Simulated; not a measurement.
# Run report: ZnNi, single-point calculation

System: ZnNi (P2/m, 2 atoms in the cell).
Method: DFT, PBE, dispersion d4, plane waves, PAW, no spin polarisation.

The structure derives from an entry of the Crystallography Open Database. Figures and captions count atoms from 1; the log counts them from 0 in places.

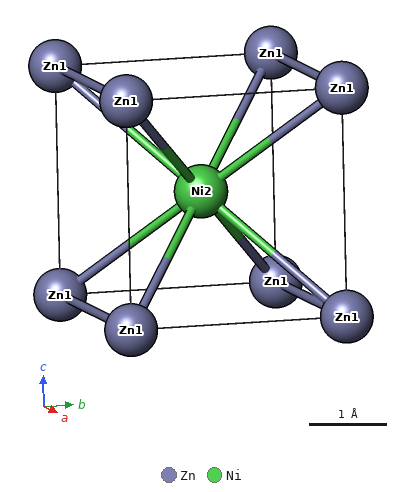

The input geometry (ball-and-stick view of the cell of the calculation, set on other vectors, seen slightly off an axis; atoms are numbered from 1 in the order of the input).

### The input
```yaml
crystal:
  lattice:
    - [3.0040847247, 0.0, 0.0]
    - [0.0, 4.2448476265, 0.1741226396]
    - [0.0, 2.2024204013, 2.0749613655]
  atoms:
    - { symbol: Zn, position: [0.0, 0.0, 0.0] }
    - { symbol: Ni, position: [0.5, 0.5, 0.0] }
basis:
  ecutwfc: 420
kpoints:
  mp_grid: { grid: [8, 5, 11], shift: [0.5, 0.5, 0.5] }
hamiltonian:
  xc: pbe
  dispersion: d4
scf:
  occupations: { method: gaussian, width: 0.1 }
output:
  forces: true
  eigenvalues: true
  stress: true
```

Machine: 4 threads of Intel Xeon (Sapphire Rapids), 176 GiB of memory available, shared host.

Run as:
```bash
dft run input.yaml --threads 4 --pin off --max-ram 10240MiB --backend cpu --events-out ev --progress --plain --runs-dir out
```

### Output
```
Engine: dft, x86_64-unknown-linux-gnu
Pseudopotentials: kind: paw
Pseudopotential: Zn, paw, valence charge 12, recommended cutoff 420 eV (normal), Zn.paw
Pseudopotential: Ni, paw, valence charge 18, recommended cutoff 420 eV (normal), Ni.paw
Functional definition: PBE
  parameter kappa = 0.804
  parameter beta = 0.06672455060314922
  exchange = pbe_x(kappa = kappa, mu = beta*pi^2/3)
  correlation = pbe_c(beta = beta)
Crystal: 2 atoms, lattice volume = 25.308 Å³
Basis set: ecut = 420 eV, 487 PW (Γ), exchange–correlation on 48×60×48 points (8 copies of the dense FFT grid, shifted against one another)
Bands: 19, of which v1, the nominal top of the filled ones, is band 15 counted from 1 (14 counted from 0)
Symmetry: 4 space group operations
Space group: P2/m (ITA 10), of the structure as read, at distance tolerance 2.9e-5 Å
k-points: 112 of 440
Non-local potential: Zn, projectors of the file, l = 0: 2, l = 1: 2, l = 2: 3, l = 3: 1
Non-local potential: Ni, projectors of the file, l = 0: 3, l = 1: 2, l = 2: 3, l = 3: 1
PAW form: soft (Blöchl's): semilocal exchange-correlation on the pseudo side does not see the compensation charge
PAW one-centre angular grid: Zn, 590 points (default); XC on 64 Gauss nodes
PAW one-centre angular grid: Ni, 590 points (default); XC on 64 Gauss nodes
Initial density: superposition of atomic densities (neutral atoms: chi_scale 0, normalization atom), corrected by the library's trained network
Initial wavefunctions: pseudopotential atomic-orbital guess
Functional: x = pbe(κ = 0.804, μ = 0.2195149727645171), c = pbe(β = 0.06672455060314922)
SCF iter   1: F=—  HF=-9159.954455 eV  |F-HF|=—  |Δ(HF+E_count)|=         —  Δρ=4.96e-3  dr2=2.92e-3  ethr=1.77e-3  ⟨swp⟩=5.4  Hψ=9312  notcnv=0
preconditioner: auto → none  [metal: Δε(μ)=0.018 eV  Ē_g=10.859 eV  σ=0.100 eV  W_gap=0.10  n_scr=6 (ndim 8)  ℏωp=34.6 eV  f_vac=0.000  D(μ)=1.14/eV (n_scr^D=6)  sad-step TF]
SCF iter   2: F=—  HF=-9159.954735 eV  |F-HF|=—  |Δ(HF+E_count)|=   2.80e-4  Δρ=3.02e-3  dr2=1.62e-3  ethr=9.73e-6  ⟨swp⟩=2.1  Hψ=4125  notcnv=0
SCF iter   3: F=—  HF=-9159.954558 eV  |F-HF|=—  |Δ(HF+E_count)|=   1.77e-4  Δρ=6.69e-4  dr2=7.27e-5  ethr=5.39e-6  ⟨swp⟩=1.5  Hψ=2279  notcnv=0
SCF iter   4: F=—  HF=-9159.954538 eV  |F-HF|=—  |Δ(HF+E_count)|=   1.95e-5  Δρ=2.04e-4  dr2=4.91e-6  ethr=2.42e-7  ⟨swp⟩=2.0  Hψ=3344  notcnv=0
SCF iter   5: F=—  HF=-9159.954536 eV  |F-HF|=—  |Δ(HF+E_count)|=   2.15e-6  Δρ=4.78e-5  dr2=1.90e-7  ethr=1.64e-8  ⟨swp⟩=2.0  Hψ=2848  notcnv=0
SCF iter   6: F=-9159.954536 eV  HF=-9159.954536 eV  |F-HF|=6.26e-9  |Δ(HF+E_count)|=   1.50e-7  Δρ=1.32e-5  dr2=1.83e-8  ethr=3.33e-10  ⟨swp⟩=6.0  Hψ=9757  notcnv=0
SCF 1 converged in 6 iterations: F = -9159.954536 eV  dr2 = 1.83e-8
  greatest PAW one-centre occupation: 1.001 electrons in one spin orbital (limit 2), on the Ni atom at site 1 (counted from 0), in its partial waves of l = 1
SCF converged after 6 iterations
Free energy (F): -9159.954536 eV
Harris-Foulkes:  -9159.954536 eV  (|F-HF|=6.26e-9)
Internal energy: -9159.948878 eV  (E = F + TS)
E sigma→0 (E₀):  -9159.951707 eV
Entropy (-TS):   -0.005659 eV (-2.829 meV/atom)
Fermi energy:    14.151853 eV
--- Per-component energies (eV) ---
  E_band       = -257.205323
  E_kinetic    = 415.084016
  E_local      = -5245.417893  (includes V_loc(G=0)·N_el)
  E_nonlocal   = 1251.301943
  E_hartree    = 2204.841901
  E_xc         = -222.201445
  E_vxc        = -161.559623  (∫ρ·V_xc dr)
  E_paw        = -3459.505085  (= ΣΔE_a)
  E_vpaw       = -926.298676  (= ΣTr[D̂ρ^β])
  E_aug_tail   = 0.000165  (compensation charges beyond the density's cutoff)
  E_ewald      = -4103.273941
  E_disp       = -0.778539  (pairwise vdW)
  E_smearing   = -0.005659  (= −TS)
  E_closure    = 0.000000  (closes the sum)
  Σ components = -9159.954536   (vs F -9159.954536, Δ=0.00e0)
--- Forces (eV/Å), atoms counted from 1 ---
  atom   1  Zn     0.00000000     0.00000000     0.00000000
  atom   2  Ni     0.00000000     0.00000000     0.00000000
  max |Σ_I F_I| component: 0.00e0 eV/Å
--- Stress (GPa, compression-positive) ---
       -9.323714       0.000000       0.000000
        0.000000     -15.146799      -0.542850
        0.000000      -0.542842      -4.020257
  P = ⅓ Tr σ = -9.4969 GPa (-94.969 kbar)
--- Band table (eV; the first three rows and the last of 112) ---
  k-point 0: bands = ["-88.6444", "-49.0690", "-49.0427", "-49.0394", "4.5794", "6.7485", "6.8118", "7.3663", "7.4813", "7.5144", "12.0642", "12.2171", "13.1994", "13.2902", "13.3089", "19.8801", "20.0895", "22.7159", "26.1466"]
  k-point 1: bands = ["-88.6444", "-49.0688", "-49.0426", "-49.0408", "4.8448", "6.7684", "6.8650", "7.3618", "7.4737", "7.5175", "12.0293", "12.1899", "13.0464", "13.2276", "13.3245", "18.1471", "20.3114", "23.2283", "26.8251"]
  k-point 2: bands = ["-88.6439", "-49.0726", "-49.0440", "-49.0420", "5.7164", "6.8828", "7.0089", "7.3492", "7.4294", "7.4771", "12.0090", "12.1039", "12.8155", "12.9718", "13.2313", "16.4142", "21.3450", "21.6379", "27.3969"]
  k-point 111: bands = ["-88.6432", "-49.0696", "-49.0540", "-49.0469", "6.6271", "6.7620", "7.3183", "7.3187", "7.6748", "10.1997", "11.8785", "12.5039", "12.5786", "13.1679", "13.1695", "13.6226", "17.1605", "17.4421", "29.4033"]
```

### Key numbers

- outcome: converged
- space group (tolerance 0.01 Å): P2/m (10)
- electrons treated: 30
- free energy: −9159.9545 eV
- Fermi energy: 14.152 eV
- gap on the k-point mesh: none (metallic)
- pressure: −9.50 GPa
- largest force (length of the vector): under 0.001 eV/Å
- wall time: 1.2 s (CPU time 3.7 s)
- peak memory: 0.4 GiB

### Remarks

Settings chosen away from the usual ones: hamiltonian.dispersion set to d4; kpoints.mp_grid.grid set to [8, 5, 11] (from [12, 8, 17]); kpoints.mp_grid.shift set to [0.5, 0.5, 0.5]. These settings are looser than, or depart from, a standard set-up, so the numbers are not reference values for this system. The run has no spin polarisation, so a magnetic state may lie lower.
